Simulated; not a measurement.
# Rb3Zn2: the cost of one run

Method: DFT PBE, scalar-relativistic, plane waves, PAW, unless a step names another level.

## 1. The system as given

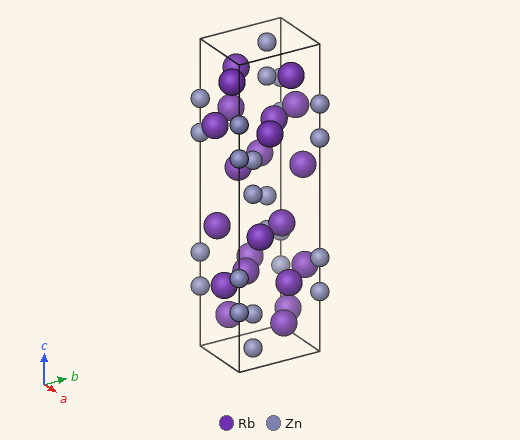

The starting structure, seen slightly off an axis (rubidium purple, zinc blue). The cell drawn here is the conventional one.

Coordinates:

```
Rb Zn
1.0
     4.51675    2.60775    7.78979
    -4.51675    2.60775    7.78979
     0.00000   -5.21549    7.78979
Rb Zn
6 4
Direct
  0.13190 0.36810 0.75000
  0.36810 0.75000 0.13190
  0.75000 0.13190 0.36810
  0.63190 0.25000 0.86810
  0.25000 0.86810 0.63190
  0.86810 0.63190 0.25000
  0.80534 0.80534 0.80534
  0.30534 0.30534 0.30534
  0.19466 0.19466 0.19466
  0.69466 0.69466 0.69466
```

It came out lowest among 20 distinct ends of the trial cells. At a tolerance of 0.05 Å it has space group R-3c (No. 167).

## 2. Relaxing to 0.001 eV/Å, on the response runs' mesh and smearing

input.yaml reads:

```yaml
crystal:
  lattice:
    - [4.5167507441, 2.607747258, 7.7897873473]
    - [-4.5167507441, 2.607747258, 7.7897873473]
    - [0.0, -5.2154945159, 7.7897873473]
  atoms:
    - { symbol: Rb, position: [0.1318970297, 0.3681029703, 0.75] }
    - { symbol: Rb, position: [0.3681029703, 0.75, 0.1318970297] }
    - { symbol: Rb, position: [0.75, 0.1318970297, 0.3681029703] }
    - { symbol: Rb, position: [0.6318970297, 0.25, 0.8681029703] }
    - { symbol: Rb, position: [0.25, 0.8681029703, 0.6318970297] }
    - { symbol: Rb, position: [0.8681029703, 0.6318970297, 0.25] }
    - { symbol: Zn, position: [0.8053371039, 0.8053371039, 0.8053371039] }
    - { symbol: Zn, position: [0.3053371039, 0.3053371039, 0.3053371039] }
    - { symbol: Zn, position: [0.1946628961, 0.1946628961, 0.1946628961] }
    - { symbol: Zn, position: [0.6946628961, 0.6946628961, 0.6946628961] }
basis:
  ecutwfc: 420
kpoints:
  mp_grid: { grid: [6, 6, 6] }
hamiltonian:
  xc: pbe
scf:
  occupations: { method: gaussian, width: 0.1 }
output:
  forces: true
  stress: true
  eigenvalues: true
relax:
  adjacent_minimum: "off"
  f_tol: 0.001
  max_steps: 60
  cell: { stress_tol: 0.01 }
```

Run with:

```sh
$ dft run input.yaml --threads 3 --pin off --max-ram 7680MiB --backend cpu --events-out ev --progress --plain --runs-dir out
```

**Question.** How long does this run take on 3 threads of Arm Neoverse V1, shared host, and how much memory does it need?

About 73 s, with a peak of 1.5 GiB.
